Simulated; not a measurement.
# Li_i in Li₂ZnCl₄: formation energy and charge states

A Li interstitial, placed in a void with 4 neighbours (Li_i) in Li₂ZnCl₄ (Fd3̄m), in a supercell of 56 atoms, by PBEsol. Formation energies are given with chemical potentials of the pure elements. For Li this is the Li-rich limit, where the defect costs the least; other conditions shift all charge states alike. Each straight piece belongs to one charge state, whose charge is the slope; dots mark the transition levels.

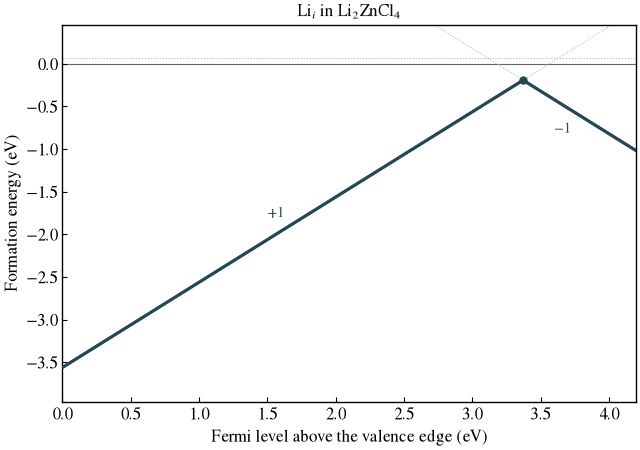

As the Fermi level rises through the gap, the lowest state goes +1 → −1. The transition level is ε(+1/−1) = 3.37 eV, counted from the valence edge. 0 is never the lowest state: the defect goes from +1 straight to −1, which is called negative-U behaviour. The formation energy is negative throughout the gap, which means that the host isn't stable against this defect under these conditions.

Charge states from +1 to −1 were run. Only this site was run; in some charge states another one may be lower. Charged states carry corrections for the periodic images and the potential's zero, of up to 0.32 eV. PBEsol gives a gap of 4.20 eV, probably less than the measured one, and it can misplace deep levels by an eV or more. The host's structure is taken as given; whether Li₂ZnCl₄ has it at room conditions isn't tested.

Values given without a source come from calculations.

Wall times in the study that this comes from, which may hold more runs than are used here, all on 4 threads of Intel Xeon 6975P-C (Granite Rapids), shared host:

| run | level | formula | atoms | charge | k-mesh | cutoff | runs | wall time |
| --- | --- | --- | --- | --- | --- | --- | --- | --- |
| relaxation of atoms | PBEsol | Li17Zn8Cl32 | 57 | -1 | 1×1×1 | 420 eV | 1 | 1.9 min |
| relaxation of atoms | PBEsol, spin-polarised | Li17Zn8Cl32 | 57 | 0 | 1×1×1 | 420 eV | 1 | 3.8 min |
| relaxation of atoms | PBEsol | Li17Zn8Cl32 | 57 | +1 | 1×1×1 | 420 eV | 1 | 26 s |
| relaxation of atoms | PBEsol | Li2ZnCl4 | 56 | 0 | 1×1×1 | 420 eV | 1 | 7.8 s |
| SCF and bands | PBEsol | Li2ZnCl4 | 14 | 0 | 5×5×5 | 420 eV | 2 | 7.4 to 8 s each |
| SCF, from a saved state | PBEsol | Li17Zn8Cl32 | 57 | -1 | 2×2×2 | 420 eV | 1 | 34 s |
| SCF, from a saved state | PBEsol, spin-polarised | Li17Zn8Cl32 | 57 | 0 | 2×2×2 | 420 eV | 2 | 72 to 80 s each |
| SCF and fields at the nuclei, from a saved state | PBEsol, spin-polarised | Li17Zn8Cl32 | 57 | 0 | 2×2×2 | 420 eV | 1 | 77 s |
| SCF, from a saved state | PBEsol | Li17Zn8Cl32 | 57 | +1 | 2×2×2 | 420 eV | 1 | 39 s |
| SCF | PBEsol | Li2ZnCl4 | 56 | 0 | 2×2×2 | 420 eV | 1 | 6.8 s |
| place-levels (post-processing) | PBEsol | Li17Zn8Cl32 | 57 | 0 | – | – | 1 | 0.29 s |

Each time is that of one step. Some steps read the files of earlier runs, which need not all be listed here.
